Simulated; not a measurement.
**TiO₂ (charge −0.5): single-point calculation**

The run: single-point calculation of TiO₂ (9 atoms in the cell, total charge −0.5). Method and program: DFT PBE, scalar-relativistic, plane waves, PAW, no spin polarisation.

The structure derives from an entry of the Crystallography Open Database. Figures and captions count atoms from 1; the log counts them from 0 in places.

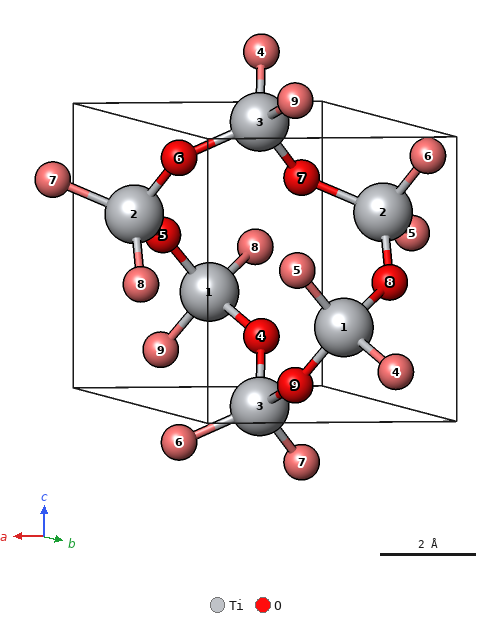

**Figure 1.** The structure (ball-and-stick view of the cell of the calculation, seen at an oblique angle; neighbours outside the cell are drawn fainter; atoms are numbered from 1 in the order of the input).

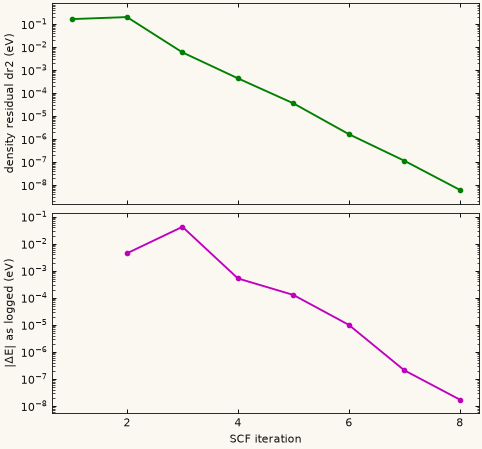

**Figure 2.** Convergence of the self-consistent field: density residual dr2 and size of the energy change against the SCF iteration. The residual falls almost steadily, with no more than small rises.

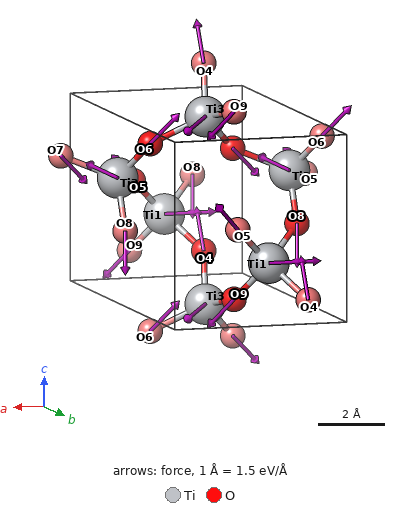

**Figure 3.** Forces on the atoms as pink arrows (ball-and-stick view of the cell of the calculation, seen at an oblique angle; neighbours outside the cell are drawn fainter; atoms are numbered from 1 in the order of the input). The largest act on all 3 Ti atoms (2.46 eV/Å); all 6 O atoms (2.19 eV/Å). The geometry is not a stationary point of this energy.

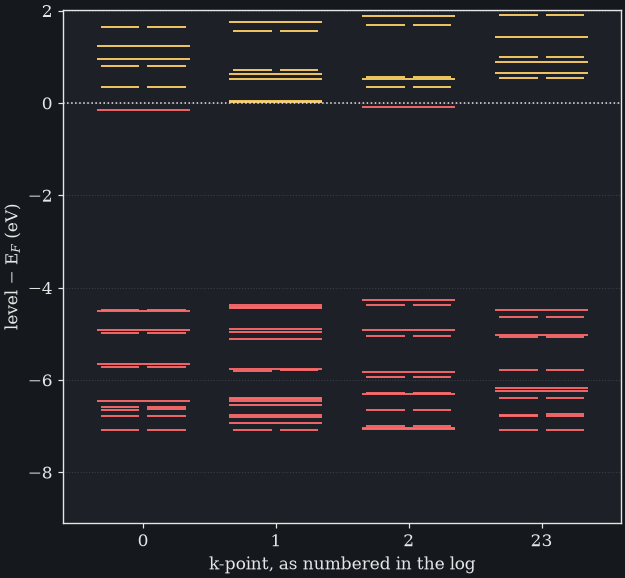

**Figure 4.** Kohn–Sham levels near the Fermi level (dotted) at the few k-points that the log prints; levels within 0.02 eV of each other stand side by side. The system is metallic on the full mesh.

The input that produced these results follows, with the program's output.

**Input**
```yaml
crystal:
  lattice:
    - [5.291, 0.0, 0.0]
    - [-2.6455, 4.5821404114, 0.0]
    - [0.0, 0.0, 6.133]
  atoms:
    - { symbol: Ti, position: [0.453, 0.0, 0.3333333333] }
    - { symbol: Ti, position: [0.0, 0.453, 0.6666666667] }
    - { symbol: Ti, position: [0.547, 0.547, 0.0] }
    - { symbol: O, position: [0.408, 0.303, 0.215] }
    - { symbol: O, position: [0.697, 0.105, 0.5483333333] }
    - { symbol: O, position: [0.895, 0.592, 0.8816666667] }
    - { symbol: O, position: [0.303, 0.408, 0.785] }
    - { symbol: O, position: [0.105, 0.697, 0.4516666667] }
    - { symbol: O, position: [0.592, 0.895, 0.1183333333] }
total_charge: -0.5
basis:
  ecutwfc: 420
  fft_grid_basis: typed
kpoints:
  mp_grid: { grid: [6, 6, 4] }
hamiltonian:
  xc: pbe
scf:
  occupations: { method: gaussian, width: 0.05 }
output:
  forces: true
  stress: true
  eigenvalues: true
  bader: true
  write_density: true
  volumetric_format: npy
```

Launch command:
```bash
dft run input.yaml --threads 2 --pin off --max-ram 4096MiB --backend cpu --events-out ev --progress --plain --runs-dir out
```

**The program's output**
```
Engine: dft, x86_64-unknown-linux-gnu
Pseudopotentials: kind: paw
Pseudopotential: Ti, paw, valence charge 12, recommended cutoff 420 eV (normal), Ti.paw
Pseudopotential: O, paw, valence charge 6, recommended cutoff 420 eV (normal), O.paw
Functional definition: PBE
  parameter kappa = 0.804
  parameter beta = 0.06672455060314922
  exchange = pbe_x(kappa = kappa, mu = beta*pi^2/3)
  correlation = pbe_c(beta = beta)
Crystal: 9 atoms, lattice volume = 148.689 Å³
Basis set: ecut = 420 eV, 2943 PW (Γ), exchange–correlation on 72×72×90 points (8 copies of the dense FFT grid, shifted against one another)
Bands: 46, of which v1, the nominal top of the filled ones, is band 36 counted from 1 (35 counted from 0)
Symmetry: 6 space group operations
Space group: P3121 (ITA 152), of the structure as read, at distance tolerance 5.3e-5 Å
k-points: 24 of 144 (time reversal used)
Non-local potential: Ti, projectors of the file, l = 0: 3, l = 1: 2, l = 2: 3, l = 3: 1
Non-local potential: O, projectors of the file, l = 0: 2, l = 1: 2, l = 2: 1
PAW form: soft (Blöchl's): semilocal exchange-correlation on the pseudo side does not see the compensation charge
PAW one-centre angular grid: Ti, 590 points (default); XC on 64 Gauss nodes
PAW one-centre angular grid: O, 110 points (default); XC on 64 Gauss nodes
Initial density: superposition of atomic densities (neutral atoms scaled as one to the charged cell's electrons: chi_scale 0, normalization atom), corrected by the library's trained network
Initial wavefunctions: pseudopotential atomic-orbital guess
Functional: x = pbe(κ = 0.804, μ = 0.2195149727645171), c = pbe(β = 0.06672455060314922)
SCF iter   1: F=—  HF=-10912.020843 eV  |F-HF|=—  |Δ(HF+E_count)|=         —  Δρ=1.19e-2  dr2=1.65e-1  ethr=1.77e-3  ⟨swp⟩=5.2  Hψ=4361  notcnv=0
preconditioner: auto → LDOS  [metal: Δε(μ)=0.005 eV  Ē_g=10.511 eV  σ=0.050 eV  W_gap=0.06  n_scr=28 (ndim 8)  ℏωp=21.2 eV  f_vac=0.244  D(μ)=7.72/eV (n_scr^D=70)  β→1.0]
SCF iter   2: F=—  HF=-10912.016444 eV  |F-HF|=—  |Δ(HF+E_count)|=   4.40e-3  Δρ=1.36e-2  dr2=2.02e-1  ethr=2.27e-4  ⟨swp⟩=3.0  Hψ=2156  notcnv=0  defer=53
SCF iter   3: F=—  HF=-10911.974550 eV  |F-HF|=—  |Δ(HF+E_count)|=   4.19e-2  Δρ=2.07e-3  dr2=5.88e-3  ethr=2.27e-4  ⟨swp⟩=2.0  Hψ=1814  notcnv=0  defer=53
SCF iter   4: F=—  HF=-10911.974032 eV  |F-HF|=—  |Δ(HF+E_count)|=   5.18e-4  Δρ=4.91e-4  dr2=4.37e-4  ethr=8.11e-6  ⟨swp⟩=2.0  Hψ=1656  notcnv=0  defer=53
SCF iter   5: F=—  HF=-10911.974159 eV  |F-HF|=—  |Δ(HF+E_count)|=   1.27e-4  Δρ=1.70e-4  dr2=3.58e-5  ethr=6.03e-7  ⟨swp⟩=2.5  Hψ=1831  notcnv=0  defer=53
SCF iter   6: F=—  HF=-10911.974169 eV  |F-HF|=—  |Δ(HF+E_count)|=   9.94e-6  Δρ=3.46e-5  dr2=1.63e-6  ethr=4.93e-8  ⟨swp⟩=2.0  Hψ=1878  notcnv=0  defer=53
SCF iter   7: F=—  HF=-10911.974169 eV  |F-HF|=—  |Δ(HF+E_count)|=   2.08e-7  Δρ=9.30e-6  dr2=1.14e-7  ethr=2.25e-9  ⟨swp⟩=2.0  Hψ=1823  notcnv=0  defer=53
SCF iter   8: F=-10911.974169 eV  HF=-10911.974169 eV  |F-HF|=1.51e-9  |Δ(HF+E_count)|=   1.72e-8  Δρ=2.21e-6  dr2=6.18e-9  ethr=1.38e-10  ⟨swp⟩=9.8  Hψ=4050  notcnv=0
SCF 1 converged in 8 iterations: F = -10911.974169 eV  dr2 = 6.18e-9
  greatest PAW one-centre occupation: 0.999 electrons in one spin orbital (limit 2), on the Ti atom at site 2 (counted from 0), in its partial waves of l = 0
SCF converged after 8 iterations
Free energy (F): -10911.974169 eV
Harris-Foulkes:  -10911.974169 eV  (|F-HF|=1.51e-9)
Internal energy: -10911.964337 eV  (E = F + TS)
E sigma→0 (E₀):  -10911.969253 eV
Entropy (-TS):   -0.009832 eV (-1.092 meV/atom)
Fermi energy:    6.665149 eV
--- Per-component energies (eV) ---
  E_band       = -955.766620
  E_kinetic    = 1884.677521
  E_local      = -7255.983887  (includes V_loc(G=0)·N_el)
  E_nonlocal   = 304.089695
  E_hartree    = 2887.128176
  E_xc         = -741.083613
  E_vxc        = -937.979010  (∫ρ·V_xc dr)
  E_paw        = -4090.451665  (= ΣΔE_a)
  E_vpaw       = -724.844006  (= ΣTr[D̂ρ^β])
  E_aug_tail   = 0.015156  (compensation charges beyond the density's cutoff)
  E_ewald      = -3900.355720
  E_smearing   = -0.009832  (= −TS)
  E_closure    = 0.000000  (closes the sum)
  E_deformation_potential = -5.948785  (in the stress; not in F)
  Σ components = -10911.974169   (vs F -10911.974169, Δ=0.00e0)
--- Forces (eV/Å), atoms counted from 1 ---
  atom   1  Ti    -2.45566577     0.00000000    -0.00000000
  atom   2  Ti     1.22783289    -2.12666894     0.00000000
  atom   3  Ti     1.22783289     2.12666894     0.00000000
  atom   4  O      0.16803353    -1.41385226     1.66817885
  atom   5  O      1.14041521     0.85244743     1.66817885
  atom   6  O     -1.30844874     0.56140483     1.66817885
  atom   7  O     -1.30844874    -0.56140483    -1.66817885
  atom   8  O      0.16803353     1.41385226    -1.66817885
  atom   9  O      1.14041521    -0.85244743    -1.66817885
  max |Σ_I F_I| component: 4.44e-16 eV/Å
--- Stress (GPa, compression-positive) ---
        5.106110       0.000000       0.000000
        0.000000       5.106110       0.000000
        0.000000       0.000000      11.497778
  P = ⅓ Tr σ = 7.2367 GPa (72.367 kbar)
--- Band table (eV; the first three rows and the last of 24) ---
  k-point 0: bands = ["-52.2313", "-52.2136", "-52.2136", "-28.8320", "-28.8320", "-28.7889", "-28.7335", "-28.7335", "-28.5976", "-28.5862", "-28.5134", "-28.5134", "-13.6235", "-12.9523", "-12.9523", "-12.8617", "-12.8617", "-12.8543", "-0.4161", "-0.4161", "-0.1265", "-0.1265", "0.0174", "0.0273", "0.0866", "0.0866", "0.2065", "0.9393", "0.9393", "1.0052", "1.6913", "1.6913", "1.7456", "2.1491", "2.1882", "2.1882", "6.5115", "7.0194", "7.0194", "7.4552", "7.4552", "7.6196", "7.8955", "8.3040", "8.3040", "8.7222"]
  k-point 1: bands = ["-52.2297", "-52.2195", "-52.2093", "-28.8597", "-28.8032", "-28.7881", "-28.7445", "-28.7098", "-28.6270", "-28.5676", "-28.5321", "-28.4985", "-13.5582", "-13.1593", "-12.8673", "-12.8601", "-12.8574", "-12.8045", "-0.4172", "-0.4104", "-0.2779", "-0.1439", "-0.1000", "0.1183", "0.2164", "0.2448", "0.2657", "0.8661", "0.8792", "0.9038", "1.5530", "1.7023", "1.7700", "2.2208", "2.2425", "2.2976", "6.6749", "6.7174", "7.1812", "7.3005", "7.3685", "7.3788", "8.2234", "8.2320", "8.4233", "8.9243"]
  k-point 2: bands = ["-52.2254", "-52.2254", "-52.2078", "-28.8705", "-28.7897", "-28.7897", "-28.7478", "-28.6701", "-28.6701", "-28.5500", "-28.5500", "-28.4928", "-13.3843", "-13.3843", "-12.8639", "-12.8639", "-12.8535", "-12.7578", "-0.4001", "-0.3691", "-0.3296", "-0.3296", "0.0154", "0.0154", "0.3632", "0.3863", "0.3863", "0.7385", "0.7385", "0.8346", "1.6116", "1.6116", "1.7510", "2.2862", "2.2862", "2.3896", "6.5700", "7.0149", "7.0149", "7.1767", "7.2327", "7.2327", "8.3627", "8.3627", "8.5538", "9.3820"]
  k-point 23: bands = ["-52.2253", "-52.2166", "-52.2166", "-28.8396", "-28.8396", "-28.8225", "-28.6951", "-28.6951", "-28.6354", "-28.5515", "-28.5272", "-28.5272", "-13.3329", "-13.1251", "-13.1251", "-12.8771", "-12.8095", "-12.8095", "-0.4185", "-0.4185", "-0.1271", "-0.1271", "-0.0912", "-0.0737", "0.2721", "0.2721", "0.4150", "0.4860", "0.8737", "0.8737", "1.5910", "1.5910", "1.6375", "2.0340", "2.0340", "2.1747", "7.2038", "7.2038", "7.3125", "7.5563", "7.6657", "7.6657", "8.0994", "8.5639", "8.5639", "9.1740"]
--- Bader charges: 9 sites ---
  site symbol  charge [e]  shift [e]
     0     Ti      2.1150     0.0103
     1     Ti      2.1151     0.0103
     2     Ti      2.1151     0.0103
     3      O     -1.1409     0.0052
     4      O     -1.1409     0.0052
     5      O     -1.1409     0.0052
     6      O     -1.1409     0.0052
     7      O     -1.1409     0.0052
     8      O     -1.1409     0.0052
  estimated error of the sums over rays = 5.1e-4 e
```

**Results in brief**

- outcome: converged
- space group (tolerance 0.01 Å): P3₁21 (152)
- electrons treated: 72.500
- free energy: −10911.9742 eV
- Fermi energy: 6.665 eV
- gap on the k-point mesh: none (metallic)
- pressure: 7.24 GPa
- largest force (length of the vector): 2.456 eV/Å
- hardware: 2 threads of Intel Xeon @ 2.50GHz (Skylake/Cascade Lake), 16 GiB of memory available, shared host
- wall time: 89 s (CPU time 2.9 min)
- peak memory: 0.5 GiB
